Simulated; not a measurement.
# Si2+ (quartet): one geometry, many settings at distance Si1–Si2 = 2.555 Å

Aim: run Si2+ (quartet) at one geometry under a spread of methods and options, and see what each costs and gives.

The runs use an electronic-structure code, Gaussian basis; the settings change from run to run.

22 further runs of the same task are left out: 17 that didn't finish, 5 set aside as unsound or not needed.

## (1) What is computed

The geometry derives from a PBE0/def2-TZVP stationary point (not a proven minimum). One bond is set to the value named and the two fragments are kept rigid.

2 atoms, charge 1, spin multiplicity 4.

Atoms are counted from 1 here; the program's logs count them from 0.

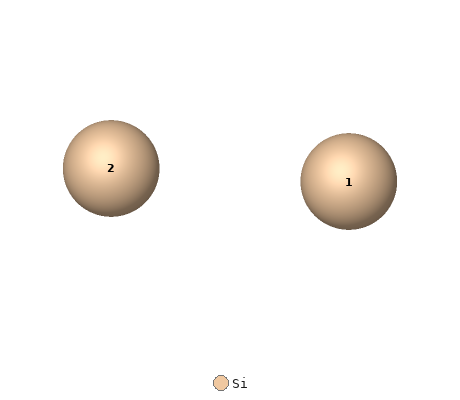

The geometry (silicon light orange); atoms are numbered from 1 in the order of the file.

## (2) BCCD on ROHF/cc-pVDZ

The input, in.yaml:

```yaml
crystal:
  periodic: [false, false, false]
  atoms:
    - {symbol: Si, position_ang: [0.000000, 0.000000, 0.000000]}
    - {symbol: Si, position_ang: [0.000000, 0.000000, 2.555000]}
basis:
  gaussian: {orbitals: cc-pVDZ}
total_charge: 1
magnetization: {spin_polarized: false, initial_magnetization: 3}
correlation: {method: bccd, electrons: valence}
output: {forces: true}
```

On the command line:

```console
dft run in.yaml --threads 1 --pin off --events-out ev --progress --plain --max-ram 2393MiB
```

Standard output:

```text
Functional definition: HF
  name "HF"
  cite "Fock, Z. Phys. 61, 126 (1930) doi:10.1007/BF01340294"
  parent pbe
  exchange = exact_x
  correlation = 0
370 factors; integrals over basis functions are off by at most 1.3e-3 eV
mean field evaluation 1: about -15713.7615 eV, gradient 3.9e0 eV
mean field evaluation 2: about -15713.8933 eV, gradient 4.0e0 eV
mean field evaluation 4: about -15714.0708 eV, gradient 4.6e-1 eV
mean field evaluation 8: about -15714.0782 eV, gradient 9.5e-4 eV
mean field evaluation 16: about -15714.1183 eV, gradient 4.0e-1 eV
mean field evaluation 32: about -15713.8905 eV, gradient 1.1e0 eV
mean field evaluation 64: about -15713.1628 eV, gradient 3.8e-1 eV
mean field evaluation 96: about -15713.4606 eV, gradient 1.2e0 eV
mean field evaluation 128: about -15712.2896 eV, gradient 5.2e0 eV
mean field evaluation 160: about -15712.8336 eV, gradient 3.2e0 eV
mean field evaluation 192: about -15712.0141 eV, gradient 1.2e-2 eV
mean field evaluation 224: about -15711.5693 eV, gradient 1.2e-1 eV
mean field evaluation 256: about -15711.5300 eV, gradient 1.4e0 eV
mean field evaluation 288: about -15713.1656 eV, gradient 1.6e-2 eV
mean field evaluation 320: about -15711.5691 eV, gradient 1.3e-3 eV
mean field evaluation 352: about -15713.1656 eV, gradient 1.8e-6 eV
mean field -15714.14336717 eV, -577.4841173146 hartree, gradient 2.0e-6 eV, S^2 3.750000; 12 other end points of the search recorded, 0 dependent functions left out
mean field evaluation 384: about -15714.2697 eV, gradient 6.9e-2 eV
mean field evaluation 416: about -15713.4075 eV, gradient 8.9e-4 eV
determinant -15714.14336717 eV, -577.4841173146 hartree, with singles and doubles -15718.18707107 eV, -577.6327206919 hartree
determinant -15714.07822265 eV, -577.4817232975 hartree, with singles and doubles -15718.20657360 eV, -577.6334373969 hartree
determinant -15713.16563796 eV, -577.4481864288 hartree, with singles and doubles -15716.79633382 eV, -577.5816120406 hartree
determinant -15712.01412600 eV, -577.4058691449 hartree, with singles and doubles -15715.89219973 eV, -577.5483857259 hartree
determinant -15711.56913160 eV, -577.3895159024 hartree, with singles and doubles -15716.16364917 eV, -577.5583613088 hartree
determinant -15714.14336717 eV, -577.4841173146 hartree, with singles and doubles -15718.19123798 eV, -577.6328738230 hartree
determinant -15714.07822265 eV, -577.4817232975 hartree, with singles and doubles -15718.20616010 eV, -577.6334222007 hartree
10 core orbitals not correlated: weight in the atoms' cores, before any rotation towards them, 1.000 or more for the frozen orbitals, at most 0.000 for the correlated occupied ones
reference -15714.07822265 eV, -577.4817232975 hartree; 5, 2 occupied and 21, 24 virtual orbitals, 370 factors
second order -3.27481339 eV of doubles, -0.02523684 eV of singles
cycle   1  -4.11617900 eV  change    1.2e-2 eV  update   6.1e-3
cycle   2  -4.11645401 eV  change   -2.8e-4 eV  update   2.0e-3
cycle   3  -4.11453730 eV  change    1.9e-3 eV  update   1.1e-3
cycle   4  -4.11447243 eV  change    6.5e-5 eV  update   4.3e-4
cycle   5  -4.11458039 eV  change   -1.1e-4 eV  update   1.3e-4
cycle   6  -4.11457662 eV  change    3.8e-6 eV  update   3.7e-5
cycle   7  -4.11455671 eV  change    2.0e-5 eV  update   1.4e-5
cycle   8  -4.11455209 eV  change    4.6e-6 eV  update   4.2e-6
cycle   9  -4.11455263 eV  change   -5.4e-7 eV  update   1.4e-6
cycle  10  -4.11455301 eV  change   -3.8e-7 eV  update   4.6e-7
the calculation of the forces begins
Total energy: -15718.19277566 eV, -577.6329303318 hartree
Atom 0 at     0.000000     0.000000     0.000000 Å, force    -0.000000    -0.000000     1.687945 eV/Å
Atom 1 at     0.000000     0.000000     2.555000 Å, force    -0.000000    -0.000000    -1.687945 eV/Å
Dipole moment:     0.000000     0.000000    -0.000000 e Å
```

Wall time 2.4 s (1 thread of Arm Neoverse V2, shared host).

From the report: correlation -4.1146 eV; largest double amplitude 0.14.

## (3) MRCISD+Q(relaxed)(7,6)/6-31G*

The input, in.yaml:

```yaml
crystal:
  periodic: [false, false, false]
  atoms:
    - {symbol: Si, position_ang: [0.000000, 0.000000, 0.000000]}
    - {symbol: Si, position_ang: [0.000000, 0.000000, 2.555000]}
basis:
  gaussian: {orbitals: "6-31G*"}
total_charge: 1
magnetization: {spin_polarized: false, initial_magnetization: 3}
correlation: {method: fic_mrcisd_q_relaxed, electrons: valence, active_space: {window: {electrons: 7, orbitals: 6}}}
```

Same command.

Standard output:

```text
Functional definition: HF
  name "HF"
  cite "Fock, Z. Phys. 61, 126 (1930) doi:10.1007/BF01340294"
  parent pbe
  exchange = exact_x
  correlation = 0
330 factors; integrals over basis functions are off by at most 6.6e-4 eV
mean field evaluation 1: about -15712.6632 eV, gradient 3.7e0 eV
mean field evaluation 2: about -15712.7619 eV, gradient 3.8e0 eV
mean field evaluation 4: about -15712.8884 eV, gradient 3.2e-1 eV
mean field evaluation 8: about -15712.8914 eV, gradient 2.6e-2 eV
mean field evaluation 16: about -15712.8915 eV, gradient 3.9e-5 eV
mean field evaluation 32: about -15713.0393 eV, gradient 6.3e-5 eV
mean field evaluation 64: about -15713.0134 eV, gradient 4.4e-1 eV
mean field evaluation 96: about -15712.1774 eV, gradient 2.7e-1 eV
mean field -15713.03934520 eV, -577.4435452554 hartree, gradient 2.8e-6 eV, S^2 3.750000; 9 other end points of the search recorded, 0 dependent functions left out
reference -15712.89145438 eV, -577.4381103681 hartree; 15, 12 occupied and 23, 26 virtual orbitals, 330 factors
state -15713.60423236 eV, -577.4643044759 hartree
contracted CI cycle   1: correlation -0.00000000 eV, -0.0000000000 hartree, residual 1.05e1 eV
contracted CI cycle   2: correlation -2.89192012 eV, -0.1062761042 hartree, residual 2.60e0 eV
contracted CI cycle   3: correlation -3.09285896 eV, -0.1136604704 hartree, residual 1.25e0 eV
contracted CI cycle   4: correlation -3.14373866 eV, -0.1155302649 hartree, residual 5.82e-1 eV
contracted CI cycle   5: correlation -3.15818326 eV, -0.1160610942 hartree, residual 3.41e-1 eV
contracted CI cycle   6: correlation -3.16262357 eV, -0.1162242726 hartree, residual 1.99e-1 eV
contracted CI cycle   7: correlation -3.16458125 eV, -0.1162962157 hartree, residual 1.29e-1 eV
contracted CI cycle   8: correlation -3.16514625 eV, -0.1163169793 hartree, residual 5.64e-2 eV
contracted CI cycle   9: correlation -3.16526030 eV, -0.1163211705 hartree, residual 2.65e-2 eV
contracted CI cycle  10: correlation -3.16528140 eV, -0.1163219458 hartree, residual 1.06e-2 eV
contracted CI cycle  11: correlation -3.16528523 eV, -0.1163220868 hartree, residual 5.05e-3 eV
contracted CI cycle  12: correlation -3.16528604 eV, -0.1163221165 hartree, residual 2.90e-3 eV
contracted CI cycle  13: correlation -3.16528629 eV, -0.1163221257 hartree, residual 1.26e-3 eV
contracted CI cycle  14: correlation -3.16528634 eV, -0.1163221277 hartree, residual 6.08e-4 eV
contracted CI cycle  15: correlation -3.16528636 eV, -0.1163221280 hartree, residual 3.04e-4 eV
contracted CI cycle  16: correlation -3.16528636 eV, -0.1163221282 hartree, residual 1.34e-4 eV
state -15713.60423236 eV, -577.4643044759 hartree; corrected -15717.21458425 eV, -577.5969824606 hartree
Total energy: -15717.21458425 eV, -577.5969824606 hartree
```

Run time: 2.6 s. Hardware: 1 thread of Arm Neoverse V2, shared host.

From the report: 45 determinants; active occupations 1.99, 1.93, 1.03, 1.00, 0.97, 0.07.

## (4) NEVPT4(SD)(13,8)/6-31G

The input, in.yaml:

```yaml
crystal:
  periodic: [false, false, false]
  atoms:
    - {symbol: Si, position_ang: [0.000000, 0.000000, 0.000000]}
    - {symbol: Si, position_ang: [0.000000, 0.000000, 2.555000]}
basis:
  gaussian: {orbitals: 6-31G}
total_charge: 1
magnetization: {spin_polarized: false, initial_magnetization: 3}
correlation: {method: fic_nevpt4_sd, electrons: all, active_space: {window: {electrons: 13, orbitals: 8}}}
```

Launched as before.

Standard output:

```text
Functional definition: HF
  name "HF"
  cite "Fock, Z. Phys. 61, 126 (1930) doi:10.1007/BF01340294"
  parent pbe
  exchange = exact_x
  correlation = 0
280 factors; integrals over basis functions are off by at most 2.1e-4 eV
mean field evaluation 1: about -15712.3218 eV, gradient 2.4e0 eV
mean field evaluation 2: about -15712.3256 eV, gradient 2.4e0 eV
mean field evaluation 4: about -15712.3840 eV, gradient 6.8e-2 eV
mean field evaluation 8: about -15712.3841 eV, gradient 1.2e-2 eV
mean field evaluation 16: about -15712.4757 eV, gradient 5.7e-1 eV
mean field evaluation 32: about -15712.3787 eV, gradient 5.0e-2 eV
mean field evaluation 64: about -15711.7665 eV, gradient 2.0e-1 eV
mean field -15712.59092810 eV, -577.4270662310 hartree, gradient 1.9e-6 eV, S^2 3.750000; 9 other end points of the search recorded, 0 dependent functions left out
reference -15712.38410859 eV, -577.4194657542 hartree; 15, 12 occupied and 11, 14 virtual orbitals, 280 factors
state -15712.59228755 eV, -577.4271161898 hartree
state -15712.59228755 eV, -577.4271161898 hartree; corrected -15714.19868941 eV, -577.4861503693 hartree
WARN: 5 active orbitals are nearly empty or full. The corrections depend on them more than the energy does, and are more stable in an active space without them
Total energy: -15714.19868941 eV, -577.4861503693 hartree
```

Wall time 2.1 s (1 thread of Arm Neoverse V2, shared host).

From the report: 31 determinants; active occupations 2.00, 2.00, 2.00, 2.00, 2.00, 1.00, 1.00, 1.00. The report marks this result as in doubt.

## (5) BCCD(T)/6-31G*

The input, in.yaml:

```yaml
crystal:
  periodic: [false, false, false]
  atoms:
    - {symbol: Si, position_ang: [0.000000, 0.000000, 0.000000]}
    - {symbol: Si, position_ang: [0.000000, 0.000000, 2.555000]}
basis:
  gaussian: {orbitals: "6-31G*"}
total_charge: 1
magnetization: {spin_polarized: false, initial_magnetization: 3}
hamiltonian: {xc: {name: PBE0}}
correlation: {method: bccd_t, electrons: outside_noble_gas}
scf: {lower_state_search: off}
```

Same command.

Standard output:

```text
Functional definition: PBE0
  name "PBE0"
  cite "Adamo & Barone, J. Chem. Phys. 110, 6158 (1999) doi:10.1063/1.478522"
  cite "Perdew, Burke & Ernzerhof, Phys. Rev. Lett. 77, 3865 (1996) doi:10.1103/PhysRevLett.77.3865"
  parent pbe
  parameter a = 0.25
  parameter kappa = 0.804
  parameter beta = 0.06672455060314922
  exchange = (1 - a)*pbe_x(kappa = kappa, mu = beta*pi^2/3) + a*exact_x
  correlation = pbe_c(beta = beta)
these checks for a lower state are left out or cut short: stability, starts, cluster_reference, orbital_swaps, neighbouring_geometries, increment
330 factors; integrals over basis functions are off by at most 6.6e-4 eV
mean field evaluation 1: about -15735.2907 eV, gradient 7.5e0 eV
mean field evaluation 2: about -15735.3331 eV, gradient 7.4e0 eV
mean field evaluation 4: about -15735.6377 eV, gradient 2.5e-1 eV
mean field evaluation 8: about -15735.6386 eV, gradient 3.5e-3 eV
mean field evaluation 16: about -15735.6386 eV, gradient 2.3e-6 eV
mean field -15735.63859800 eV, -578.2740524776 hartree, gradient 2.3e-6 eV, S^2 3.750000; 0 other end points of the search recorded, 0 dependent functions left out
10 core orbitals not correlated: weight in the atoms' cores, before any rotation towards them, 1.000 or more for the frozen orbitals, at most 0.000 for the correlated occupied ones
reference -15712.69484781 eV, -577.4308852100 hartree; 5, 2 occupied and 23, 26 virtual orbitals, 330 factors
second order -3.40665491 eV of doubles, -0.13135700 eV of singles
cycle   1  -3.87791542 eV  change   -3.8e-1 eV  update   8.1e-2
cycle   2  -4.06465008 eV  change   -1.9e-1 eV  update   2.6e-2
cycle   3  -4.09870301 eV  change   -3.4e-2 eV  update   9.7e-3
cycle   4  -4.10064571 eV  change   -1.9e-3 eV  update   3.1e-3
cycle   5  -4.10087298 eV  change   -2.3e-4 eV  update   9.9e-4
cycle   6  -4.10060282 eV  change    2.7e-4 eV  update   3.0e-4
cycle   7  -4.10059642 eV  change    6.4e-6 eV  update   1.0e-4
cycle   8  -4.10059183 eV  change    4.6e-6 eV  update   2.8e-5
cycle   9  -4.10057932 eV  change    1.3e-5 eV  update   9.0e-6
cycle  10  -4.10058142 eV  change   -2.1e-6 eV  update   2.8e-6
perturbative correction -0.25441543 eV, -0.0093495946 hartree
WARN: these amplitudes may be one of several solutions (largest doubles amplitude 0.16, level shift 0.16 eV)
Total energy: -15717.04984466 eV, -577.5909283923 hartree
Checks for a lower state left out: stability, starts, cluster_reference, orbital_swaps, neighbouring_geometries, increment
```

Run time: 0.81 s. Hardware: 1 thread of Arm Neoverse V2, shared host.

From the report: correlation -4.3550 eV; largest double amplitude 0.16. The report flags that the cluster equations may have other roots.

(Continued in part 2 of 2.)
